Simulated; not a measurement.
# Structure of Cs₂P₃

Cs₂P₃, orthorhombic, space group Fmmm (No. 69), with a = 9.498 Å, b = 10.085 Å and c = 15.162 Å. This is the relaxed structure, by r²SCAN.

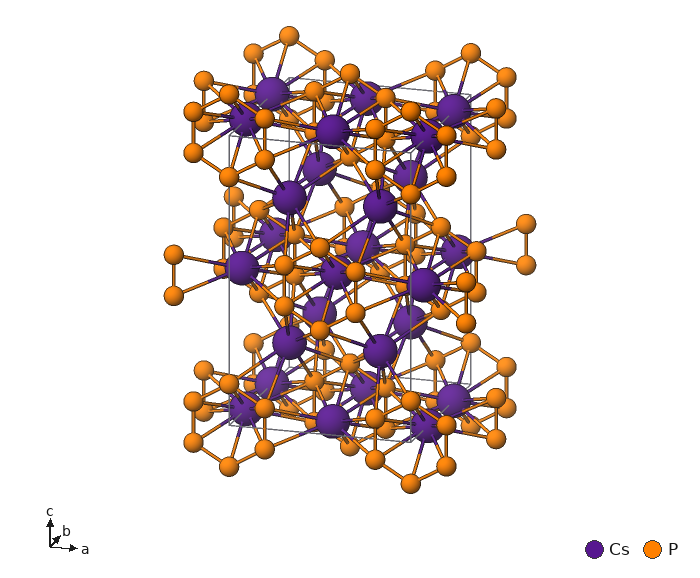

The frame is the conventional cell. Atoms beyond the cell are drawn where they complete the neighbours of those inside.

Of the 16 Cs atoms in the cell, 8 have eight P neighbours, 3.74–3.83 Å away. The other 8 have ten P neighbours, six at 3.59–3.60 Å and four at 3.77 Å. Each P is bound to six Cs and two P. The bonds link all atoms into one three-dimensional net.

With 8 formula units in a cell of 1452.3 Å³ the density is 3.28 g/cm³. The structure is taken as given: this run doesn't tell whether it is the form that the compound takes at room conditions.

Run time: 5.9 min on 1 thread of Arm Neoverse N1, shared host (cell relaxation, r2SCAN, Cs2P3, 10 atoms, k-mesh 4×4×4, cutoff 500 eV).
